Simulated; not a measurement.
# Run report: H$_{2}$SeCl (charge −1), single-point calculation

H$_{2}$SeCl, charge −1, computed with RKS r2SCAN-D4/def2-TZVPPD.

The geometry: rigid move from PBE0-D4/def2-TZVPD.

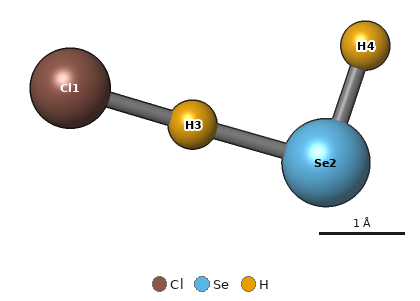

Figure 1. The input geometry (ball-and-stick view, seen on its broad side; atoms are numbered from 1 in the order of the input). Bond lengths as drawn: Cl–H 1.53 Å and H–Se 1.47 to 1.67 Å.

Summary

| quantity | value |
| --- | --- |
| outcome | converged |
| total energy | −77906.5490 eV |
| mean-field energy | −77906.5339 eV |
| dispersion energy | −0.0151 eV |
| SCF solution under orbital rotations | stable |
| hardware | 2 threads of Arm Neoverse V2, 23 GiB of memory available, shared host |
| wall time | 2.4 s (CPU time 4.4 s) |
| peak memory | 0.32 GiB |

Input file
```yaml
crystal:
  periodic: [false, false, false]
  atoms:
    - {symbol: Cl, position_ang: [0.503885, -0.347384, -2.069743]}
    - {symbol: Se, position_ang: [-0.727507, 0.400848, 0.789585]}
    - {symbol: H, position_ang: [-0.093624, 0.014700, -0.703736]}
    - {symbol: H, position_ang: [0.436437, -0.150336, 1.494399]}
basis:
  gaussian: {orbitals: "def2-TZVPPD.json"}
total_charge: -1
hamiltonian: {xc: r2scan, dispersion: d4}
```

Run as:
```bash
dft run in.yaml --threads 2 --pin off --events-out ev --progress --plain --max-ram 5222MiB
```

Output
```
Functional definition: r2SCAN
  name "r2SCAN"
  cite "Furness, Kaplan, Ning, Perdew & Sun, J. Phys. Chem. Lett. 11, 8208 (2020) doi:10.1021/acs.jpclett.0c02405"
  cite "Furness, Kaplan, Ning, Perdew & Sun, J. Phys. Chem. Lett. 11, 9248 (2020) doi:10.1021/acs.jpclett.0c03077"
  parent r2scan
  parameter k0 = 0.174
  parameter k1 = 0.065
  parameter a1 = 4.9479
  exchange = r2scan_x(k0 = k0, k1 = k1, a1 = a1)
  correlation = r2scan_c
865 factors; their error is unknown
mean field evaluation 1: about -77906.1802 eV, gradient 1.6e1 eV
mean field evaluation 2: about -77905.9573 eV, gradient 1.7e1 eV
mean field evaluation 4: about -77906.5532 eV, gradient 3.4e-1 eV
mean field evaluation 8: about -77906.5338 eV, gradient 1.8e-1 eV
mean field evaluation 16: about -77906.5339 eV, gradient 4.8e-5 eV
mean field -77906.53387662 eV, -2863.0123130204 hartree, gradient 4.8e-5 eV, S^2 0.000000; 0 other end points of the search recorded, 0 dependent functions left out
reference -77906.53389506 eV, -2863.0123136983 hartree; 27, 27 occupied and 115, 115 virtual orbitals, 865 factors
Total energy: -77906.54899026 eV, -2863.0128684365 hartree
```
